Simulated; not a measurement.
## Molecular dynamics, with input and output: CH₂BrClOSi

- system: CH₂BrClOSi
- method: RKS revPBE-d4/6-31G*

The geometry comes from this level: PBE0-D4/def2-TZVP. Figures and captions count atoms from 1; the log counts them from 0 in places.

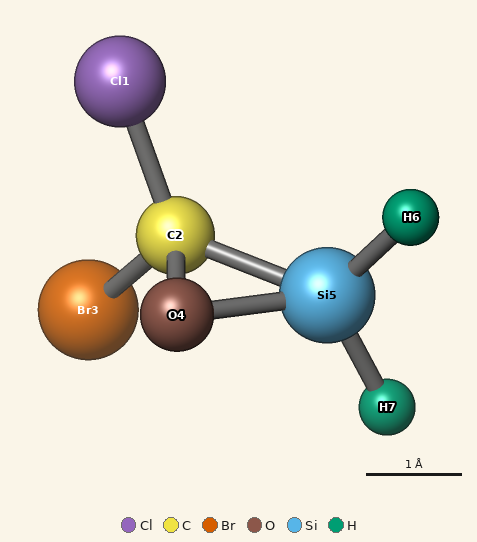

Fig. 1: The starting structure (ball-and-stick view, seen at a tilt; atoms are numbered from 1 in the order of the input).

### Input
```yaml
crystal:
  periodic: [false, false, false]
  atoms:
    - {symbol: Cl, position_ang: [-0.382488, -1.581840, 1.654900]}
    - {symbol: C, position_ang: [-0.129768, -0.797239, 0.108325]}
    - {symbol: Br, position_ang: [-0.729336, -1.913031, -1.350358]}
    - {symbol: O, position_ang: [1.175357, -0.304409, -0.069447]}
    - {symbol: Si, position_ang: [0.093958, 0.990851, -0.086145]}
    - {symbol: H, position_ang: [0.145340, 1.885747, 1.085019]}
    - {symbol: H, position_ang: [-0.111862, 1.651920, -1.387994]}
basis:
  gaussian: {orbitals: "6-31G*"}
hamiltonian: {xc: {name: revPBE}, dispersion: d4}
md: {timestep: 0.5 fs, n_steps: 30, ensemble: nvt_nose_hoover, temperature: 300, initial_velocities: maxwell_boltzmann, seed: 601}
```

Launch command:
```bash
dft run in.yaml --threads 4 --pin off --events-out ev --progress --plain --max-ram 10444MiB
```

### Output
```
Functional definition: revPBE
  name "revPBE"
  cite "Zhang & Yang, Phys. Rev. Lett. 80, 890 (1998) doi:10.1103/PhysRevLett.80.890"
  cite "Perdew, Burke & Ernzerhof, Phys. Rev. Lett. 77, 3865 (1996) doi:10.1103/PhysRevLett.77.3865"
  parameter kappa = 1.245
  parameter beta = 0.06672455060314922
  exchange = pbe_x(kappa = kappa, mu = beta*pi^2/3)
  correlation = pbe_c(beta = beta)
1169 factors; their error is unknown
mean field evaluation 1: about -93537.5907 eV, gradient 4.9e1 eV
mean field evaluation 2: about -93492.9561 eV, gradient 1.5e2 eV
mean field evaluation 4: about -93542.0133 eV, gradient 1.3e1 eV
mean field evaluation 8: about -93542.3711 eV, gradient 1.6e-1 eV
mean field evaluation 16: about -93542.3017 eV, gradient 1.9e-4 eV
mean field -93542.30167999 eV, -3437.6161814902 hartree, gradient 6.5e-5 eV, S^2 0.000000; 0 other end points of the search recorded, 0 dependent functions left out
the calculation of the forces begins
reference -93542.30172347 eV, -3437.6161830882 hartree; 41, 41 occupied and 66, 66 virtual orbitals, 1169 factors
md step     0: t =     0.00 fs  T =   300.0 K  F+E_penalty+E_count = -93542.95196962 eV  E_kin = 0.193890 eV  conserved = -93542.75807962 eV  (27 SCF iters)
these checks for a lower state are left out or cut short: starts, cluster_reference, orbital_swaps, neighbouring_geometries, increment
1169 factors; their error is unknown
mean field -93542.30486723 eV, -3437.6162986191 hartree, gradient 7.8e-6 eV, S^2 0.000000; 0 other end points of the search recorded, 0 dependent functions left out
the calculation of the forces begins
reference -93542.30491070 eV, -3437.6163002166 hartree; 41, 41 occupied and 66, 66 virtual orbitals, 1169 factors
md step     1: t =     0.50 fs  T =   304.7 K  F+E_penalty+E_count = -93542.95495458 eV  E_kin = 0.196899 eV  conserved = -93542.75805599 eV  (32 SCF iters, 3 dispersion substeps)
[... from here on the SCF iterations and repeated set-up lines of each step are left out, up to the last step ...]
md step     2: t =     1.00 fs  T =   308.2 K  F+E_penalty+E_count = -93542.95719947 eV  E_kin = 0.199172 eV  conserved = -93542.75802716 eV  (32 SCF iters, 3 dispersion substeps)
md step     3: t =     1.50 fs  T =   311.2 K  F+E_penalty+E_count = -93542.95916135 eV  E_kin = 0.201161 eV  conserved = -93542.75800019 eV  (31 SCF iters, 3 dispersion substeps)
md step     4: t =     2.00 fs  T =   314.5 K  F+E_penalty+E_count = -93542.96126832 eV  E_kin = 0.203285 eV  conserved = -93542.75798155 eV  (32 SCF iters, 3 dispersion substeps)
md step     5: t =     2.50 fs  T =   318.5 K  F+E_penalty+E_count = -93542.96381205 eV  E_kin = 0.205832 eV  conserved = -93542.75797754 eV  (32 SCF iters, 3 dispersion substeps)
md step     6: t =     3.00 fs  T =   323.2 K  F+E_penalty+E_count = -93542.96686157 eV  E_kin = 0.208868 eV  conserved = -93542.75798882 eV  (32 SCF iters, 3 dispersion substeps)
md step     7: t =     3.50 fs  T =   328.4 K  F+E_penalty+E_count = -93542.97023698 eV  E_kin = 0.212216 eV  conserved = -93542.75801371 eV  (32 SCF iters, 3 dispersion substeps)
md step     8: t =     4.00 fs  T =   333.4 K  F+E_penalty+E_count = -93542.97353999 eV  E_kin = 0.215482 eV  conserved = -93542.75804676 eV  (32 SCF iters, 3 dispersion substeps)
md step     9: t =     4.50 fs  T =   337.5 K  F+E_penalty+E_count = -93542.97624161 eV  E_kin = 0.218144 eV  conserved = -93542.75808070 eV  (33 SCF iters, 3 dispersion substeps)
md step    10: t =     5.00 fs  T =   339.9 K  F+E_penalty+E_count = -93542.97779974 eV  E_kin = 0.219669 eV  conserved = -93542.75810767 eV  (33 SCF iters, 3 dispersion substeps)
md step    11: t =     5.50 fs  T =   339.8 K  F+E_penalty+E_count = -93542.97777851 eV  E_kin = 0.219625 eV  conserved = -93542.75812269 eV  (33 SCF iters, 3 dispersion substeps)
md step    12: t =     6.00 fs  T =   337.0 K  F+E_penalty+E_count = -93542.97593421 eV  E_kin = 0.217772 eV  conserved = -93542.75812189 eV  (33 SCF iters, 3 dispersion substeps)
md step    13: t =     6.50 fs  T =   331.3 K  F+E_penalty+E_count = -93542.97226189 eV  E_kin = 0.214104 eV  conserved = -93542.75810638 eV  (32 SCF iters, 3 dispersion substeps)
md step    14: t =     7.00 fs  T =   323.1 K  F+E_penalty+E_count = -93542.96698725 eV  E_kin = 0.208845 eV  conserved = -93542.75807960 eV  (33 SCF iters, 3 dispersion substeps)
md step    15: t =     7.50 fs  T =   313.2 K  F+E_penalty+E_count = -93542.96051980 eV  E_kin = 0.202399 eV  conserved = -93542.75804560 eV  (33 SCF iters, 3 dispersion substeps)
md step    16: t =     8.00 fs  T =   302.2 K  F+E_penalty+E_count = -93542.95338322 eV  E_kin = 0.195287 eV  conserved = -93542.75800972 eV  (29 SCF iters, 3 dispersion substeps)
md step    17: t =     8.50 fs  T =   291.0 K  F+E_penalty+E_count = -93542.94613338 eV  E_kin = 0.188059 eV  conserved = -93542.75797598 eV  (33 SCF iters, 3 dispersion substeps)
md step    18: t =     9.00 fs  T =   280.4 K  F+E_penalty+E_count = -93542.93928557 eV  E_kin = 0.181227 eV  conserved = -93542.75794927 eV  (33 SCF iters, 3 dispersion substeps)
md step    19: t =     9.50 fs  T =   271.1 K  F+E_penalty+E_count = -93542.93325030 eV  E_kin = 0.175199 eV  conserved = -93542.75793212 eV  (33 SCF iters, 3 dispersion substeps)
md step    20: t =    10.00 fs  T =   263.4 K  F+E_penalty+E_count = -93542.92829230 eV  E_kin = 0.170238 eV  conserved = -93542.75792557 eV  (33 SCF iters, 3 dispersion substeps)
md step    21: t =    10.50 fs  T =   257.5 K  F+E_penalty+E_count = -93542.92450971 eV  E_kin = 0.166444 eV  conserved = -93542.75792942 eV  (33 SCF iters, 3 dispersion substeps)
md step    22: t =    11.00 fs  T =   253.4 K  F+E_penalty+E_count = -93542.92183417 eV  E_kin = 0.163749 eV  conserved = -93542.75794291 eV  (33 SCF iters, 3 dispersion substeps)
md step    23: t =    11.50 fs  T =   250.6 K  F+E_penalty+E_count = -93542.92004822 eV  E_kin = 0.161937 eV  conserved = -93542.75796396 eV  (33 SCF iters, 3 dispersion substeps)
md step    24: t =    12.00 fs  T =   248.6 K  F+E_penalty+E_count = -93542.91882009 eV  E_kin = 0.160680 eV  conserved = -93542.75798897 eV  (33 SCF iters, 3 dispersion substeps)
md step    25: t =    12.50 fs  T =   246.9 K  F+E_penalty+E_count = -93542.91775413 eV  E_kin = 0.159586 eV  conserved = -93542.75801460 eV  (33 SCF iters, 3 dispersion substeps)
md step    26: t =    13.00 fs  T =   244.9 K  F+E_penalty+E_count = -93542.91644820 eV  E_kin = 0.158258 eV  conserved = -93542.75803628 eV  (33 SCF iters, 3 dispersion substeps)
md step    27: t =    13.50 fs  T =   241.9 K  F+E_penalty+E_count = -93542.91456007 eV  E_kin = 0.156356 eV  conserved = -93542.75805100 eV  (33 SCF iters, 3 dispersion substeps)
md step    28: t =    14.00 fs  T =   237.8 K  F+E_penalty+E_count = -93542.91186598 eV  E_kin = 0.153660 eV  conserved = -93542.75805513 eV  (33 SCF iters, 3 dispersion substeps)
md step    29: t =    14.50 fs  T =   232.3 K  F+E_penalty+E_count = -93542.90831146 eV  E_kin = 0.150117 eV  conserved = -93542.75804702 eV  (33 SCF iters, 3 dispersion substeps)
these checks for a lower state are left out or cut short: starts, cluster_reference, orbital_swaps, neighbouring_geometries, increment
1169 factors; their error is unknown
mean field -93542.26819252 eV, -3437.6149508485 hartree, gradient 1.0e-5 eV, S^2 0.000000; 0 other end points of the search recorded, 0 dependent functions left out
the calculation of the forces begins
reference -93542.26823612 eV, -3437.6149524508 hartree; 41, 41 occupied and 66, 66 virtual orbitals, 1169 factors
1169 factors; their error is unknown
mean field evaluation 256: about -93542.3369 eV, gradient 7.5e-1 eV
mean field -93542.26819252 eV, -3437.6149508485 hartree, gradient 1.2e-5 eV, S^2 0.000000; 1 other end points of the search recorded, 0 dependent functions left out
the calculation of the forces begins
reference -93542.26823612 eV, -3437.6149524508 hartree; 41, 41 occupied and 66, 66 virtual orbitals, 1169 factors
md step    30: t =    15.00 fs  T =   225.7 K  F+E_penalty+E_count = -93542.90403592 eV  E_kin = 0.145866 eV  conserved = -93542.75802710 eV  (30 SCF iters, 3 dispersion substeps)
```

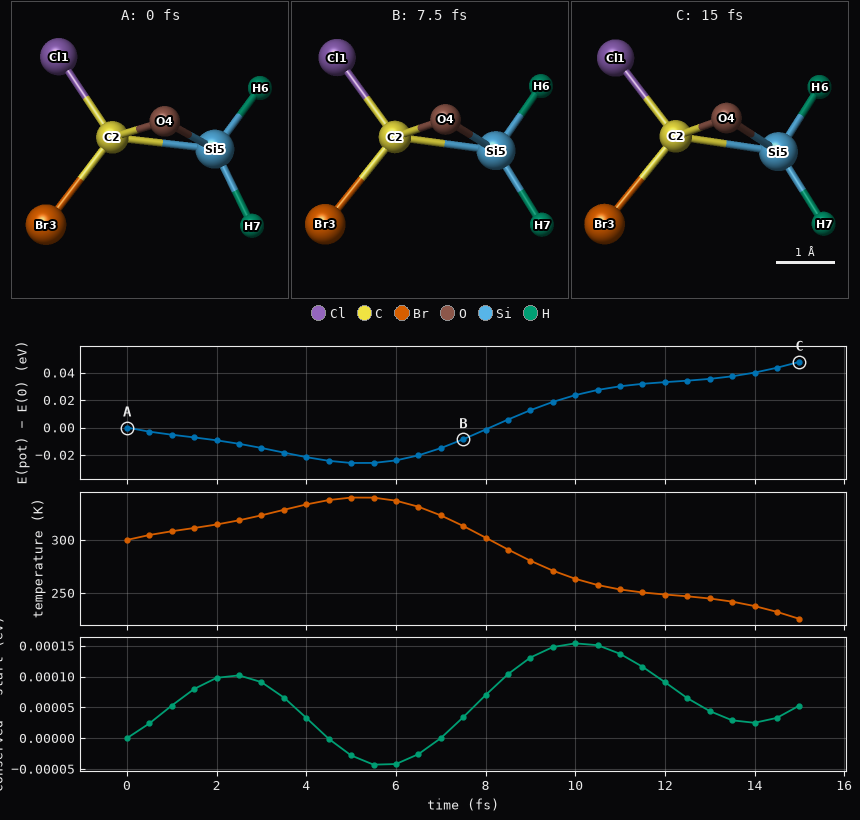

Fig. 2: Frames of the molecular dynamics (ball-and-stick, seen at a tilt) above the curves, on which the letters mark them. The trajectory kept here has 31 frames over 15 fs. The temperature starts at 300 K, ranges from 226 to 340 K and averages 260 K over the second half. The potential energy ends 0.048 eV above its first value. The conserved quantity stays within 0.0002 eV. After an unweighted best fit of the last frame on the first, the root-mean-square displacement is 0.09 Å.

```
Total energy: -93542.90407952 eV, -3437.6383192646 hartree
Atom 0 at    -0.407772    -1.629923     1.635936 Å, force     0.155361     0.332211     0.287491 eV/Å
Atom 1 at    -0.053774    -0.759264     0.101360 Å, force     0.476700    -0.209978    -0.070701 eV/Å
Atom 2 at    -0.742471    -1.926837    -1.336677 Å, force     0.058906    -0.002974    -0.516691 eV/Å
Atom 3 at     1.284219    -0.305487    -0.046255 Å, force    -1.618647     0.642498    -0.077969 eV/Å
Atom 4 at     0.065765     1.068518    -0.113047 Å, force     1.034567    -0.925475     0.505085 eV/Å
Atom 5 at     0.135709     1.885083     1.113090 Å, force    -0.036330     0.218726     0.206133 eV/Å
Atom 6 at    -0.019680     1.838660    -1.369166 Å, force    -0.070557    -0.055008    -0.333347 eV/Å
Dipole moment:    -0.157063     0.713478    -0.060784 e Å
```

### Trajectory as extended XYZ (Å, eV, eV/Å), 13 of the 31 frames kept, from step=0 to step=30
```
7
Properties=species:S:1:pos:R:3:forces:R:3 step=0 time_fs=0.0 energy=-93542.95197 temperature=300.0
Cl   -0.3825   -1.5818    1.6549   -0.1400  -0.3733   0.7925
C    -0.1298   -0.7972    0.1083   -0.2781  -0.0407  -0.0173
Br   -0.7293   -1.9130   -1.3504   -0.2614  -0.4464  -0.6204
O     1.1754   -0.3044   -0.0694    1.3866  -0.6796  -0.0733
Si    0.0940    0.9909   -0.0861   -0.6724   1.2080  -0.0582
H     0.1453    1.8857    1.0850    0.0092   0.1883   0.2372
H    -0.1119    1.6519   -1.3880   -0.0439   0.1437  -0.2606
7
Properties=species:S:1:pos:R:3:forces:R:3 step=2 time_fs=1.0 energy=-93542.95720 temperature=308.2
Cl   -0.3841   -1.5849    1.6525   -0.1274  -0.3143   0.7587
C    -0.1249   -0.7909    0.1079   -0.2615  -0.2326  -0.0157
Br   -0.7301   -1.9138   -1.3490   -0.2417  -0.4021  -0.6094
O     1.1824   -0.3046   -0.0675    1.1788  -0.5397  -0.0816
Si    0.0916    0.9937   -0.0880   -0.5016   1.0421  -0.2013
H     0.1475    1.8780    1.0747    0.0093   0.3328   0.4548
H    -0.1022    1.6744   -1.3800   -0.0558   0.1137  -0.3055
7
Properties=species:S:1:pos:R:3:forces:R:3 step=5 time_fs=2.5 energy=-93542.96381 temperature=318.5
Cl   -0.3865   -1.5897    1.6493   -0.1078  -0.2213   0.7005
C    -0.1180   -0.7818    0.1073   -0.1950  -0.4984  -0.0123
Br   -0.7313   -1.9149   -1.3470   -0.2125  -0.3353  -0.5918
O     1.1942   -0.3054   -0.0647    0.8054  -0.3156  -0.0907
Si    0.0877    0.9985   -0.0908   -0.2351   0.9150  -0.3587
H     0.1508    1.8724    1.0677    0.0039   0.4337   0.6236
H    -0.0888    1.7099   -1.3733   -0.0589   0.0217  -0.2707
7
Properties=species:S:1:pos:R:3:forces:R:3 step=8 time_fs=4.0 energy=-93542.97354 temperature=333.4
Cl   -0.3890   -1.5946    1.6466   -0.0868  -0.1266   0.6369
C    -0.1115   -0.7736    0.1067   -0.0892  -0.7216  -0.0081
Br   -0.7325   -1.9162   -1.3452   -0.1831  -0.2705  -0.5744
O     1.2071   -0.3067   -0.0620    0.3874  -0.0919  -0.0970
Si    0.0836    1.0041   -0.0939    0.0382   0.9772  -0.3369
H     0.1542    1.8760    1.0738   -0.0149   0.3442   0.5256
H    -0.0767    1.7459   -1.3724   -0.0515  -0.1107  -0.1462
7
Properties=species:S:1:pos:R:3:forces:R:3 step=10 time_fs=5.0 energy=-93542.97780 temperature=339.9
Cl   -0.3907   -1.5980    1.6449   -0.0717  -0.0647   0.5934
C    -0.1072   -0.7688    0.1063   -0.0038  -0.8374  -0.0056
Br   -0.7333   -1.9171   -1.3441   -0.1635  -0.2299  -0.5636
O     1.2161   -0.3076   -0.0602    0.0995   0.0486  -0.1000
Si    0.0809    1.0083   -0.0962    0.2197   1.0861  -0.2143
H     0.1563    1.8826    1.0842   -0.0347   0.2003   0.3365
H    -0.0692    1.7687   -1.3737   -0.0455  -0.2032  -0.0464
7
Properties=species:S:1:pos:R:3:forces:R:3 step=12 time_fs=6.0 energy=-93542.97593 temperature=337.0
Cl   -0.3924   -1.6013    1.6435   -0.0556  -0.0050   0.5507
C    -0.1030   -0.7647    0.1059    0.0884  -0.9204  -0.0042
Br   -0.7342   -1.9180   -1.3431   -0.1436  -0.1920  -0.5539
O     1.2251   -0.3085   -0.0586   -0.1854   0.1779  -0.1022
Si    0.0782    1.0128   -0.0985    0.3950   1.1951  -0.0346
H     0.1581    1.8911    1.0979   -0.0574   0.0296   0.1012
H    -0.0621    1.7896   -1.3754   -0.0413  -0.2851   0.0431
7
Properties=species:S:1:pos:R:3:forces:R:3 step=15 time_fs=7.5 energy=-93542.96052 temperature=313.2
Cl   -0.3950   -1.6063    1.6416   -0.0292   0.0777   0.4901
C    -0.0965   -0.7600    0.1052    0.2294  -0.9749  -0.0059
Br   -0.7355   -1.9194   -1.3417   -0.1133  -0.1416  -0.5418
O     1.2383   -0.3096   -0.0562   -0.5904   0.3446  -0.1039
Si    0.0746    1.0204   -0.1019    0.6331   1.2632   0.2698
H     0.1597    1.9039    1.1195   -0.0891  -0.2016  -0.2343
H    -0.0523    1.8157   -1.3771   -0.0406  -0.3675   0.1260
7
Properties=species:S:1:pos:R:3:forces:R:3 step=18 time_fs=9.0 energy=-93542.93929 temperature=280.4
Cl   -0.3976   -1.6113    1.6400    0.0004   0.1502   0.4360
C    -0.0895   -0.7570    0.1045    0.3598  -0.9411  -0.0136
Br   -0.7369   -1.9208   -1.3404   -0.0821  -0.0996  -0.5328
O     1.2507   -0.3102   -0.0539   -0.9487   0.4740  -0.1032
Si    0.0714    1.0289   -0.1052    0.8266   1.1412   0.5427
H     0.1594    1.9125    1.1362   -0.1094  -0.3386  -0.4548
H    -0.0433    1.8339   -1.3762   -0.0465  -0.3861   0.1258
7
Properties=species:S:1:pos:R:3:forces:R:3 step=20 time_fs=10.0 energy=-93542.92829 temperature=263.4
Cl   -0.3993   -1.6146    1.6390    0.0221   0.1922   0.4041
C    -0.0845   -0.7559    0.1041    0.4330  -0.8722  -0.0222
Br   -0.7378   -1.9218   -1.3396   -0.0606  -0.0761  -0.5284
O     1.2583   -0.3103   -0.0525   -1.1525   0.5386  -0.1013
Si    0.0696    1.0351   -0.1071    0.9252   0.9426   0.6821
H     0.1579    1.9144    1.1423   -0.1141  -0.3629  -0.5130
H    -0.0379    1.8415   -1.3741   -0.0530  -0.3622   0.0787
7
Properties=species:S:1:pos:R:3:forces:R:3 step=22 time_fs=11.0 energy=-93542.92183 temperature=253.4
Cl   -0.4010   -1.6178    1.6382    0.0453   0.2290   0.3757
C    -0.0792   -0.7556    0.1036    0.4901  -0.7719  -0.0329
Br   -0.7387   -1.9228   -1.3389   -0.0385  -0.0560  -0.5250
O     1.2652   -0.3101   -0.0511   -1.3234   0.5865  -0.0983
Si    0.0681    1.0416   -0.1088    0.9977   0.6577   0.7747
H     0.1553    1.9128    1.1434   -0.1110  -0.3321  -0.4949
H    -0.0330    1.8456   -1.3713   -0.0602  -0.3132   0.0007
7
Properties=species:S:1:pos:R:3:forces:R:3 step=25 time_fs=12.5 energy=-93542.91775 temperature=246.9
Cl   -0.4036   -1.6225    1.6372    0.0834   0.2752   0.3387
C    -0.0705   -0.7562    0.1028    0.5361  -0.5780  -0.0504
Br   -0.7401   -1.9243   -1.3379   -0.0037  -0.0317  -0.5213
O     1.2741   -0.3091   -0.0492   -1.5105   0.6299  -0.0917
Si    0.0665    1.0517   -0.1109    1.0568   0.1034   0.8007
H     0.1495    1.9048    1.1366   -0.0924  -0.1886  -0.3278
H    -0.0268    1.8463   -1.3673   -0.0697  -0.2102  -0.1482
7
Properties=species:S:1:pos:R:3:forces:R:3 step=28 time_fs=14.0 energy=-93542.91187 temperature=237.8
Cl   -0.4061   -1.6270    1.6364    0.1254   0.3119   0.3070
C    -0.0608   -0.7578    0.1020    0.5233  -0.3575  -0.0652
Br   -0.7415   -1.9258   -1.3371    0.0331  -0.0131  -0.5185
O     1.2809   -0.3072   -0.0474   -1.6073   0.6447  -0.0835
Si    0.0658    1.0619   -0.1124    1.0596  -0.5253   0.6689
H     0.1417    1.8928    1.1229   -0.0607   0.0449  -0.0255
H    -0.0220    1.8426   -1.3665   -0.0734  -0.1056  -0.2831
7
Properties=species:S:1:pos:R:3:forces:R:3 step=30 time_fs=15.0 energy=-93542.90404 temperature=225.7
Cl   -0.4078   -1.6299    1.6359    0.1554   0.3322   0.2875
C    -0.0538   -0.7593    0.1014    0.4767  -0.2100  -0.0707
Br   -0.7425   -1.9268   -1.3367    0.0589  -0.0030  -0.5167
O     1.2842   -0.3055   -0.0463   -1.6186   0.6425  -0.0780
Si    0.0658    1.0685   -0.1130    1.0346  -0.9255   0.5051
H     0.1357    1.8851    1.1131   -0.0363   0.2187   0.2061
H    -0.0197    1.8387   -1.3692   -0.0706  -0.0550  -0.3333
```

### Summary

- outcome: finished
- mean temperature over the second half: 260 K
- trajectory: 30 steps, 15 fs
- ensemble: nvt_nose_hoover
- temperature in the input: 300 K
- time step: 0.5 fs
- potential energy (last step): −93542.9041 eV
- mean-field energy (last step): −93542.2682 eV
- dispersion energy (last step): −0.6358 eV
- SCF solution under orbital rotations (last step): stable
- largest force (length of the vector) (last step): 1.743 eV/Å
- dipole moment (last step): 3.52 D
- hardware: 4 threads of Intel Xeon @ 2.50GHz, 15 GiB of memory available, shared host
- wall time: 37 s (CPU time 2.2 min)
- peak memory: 0.18 GiB

### Remarks

So short a trajectory is not equilibrated.
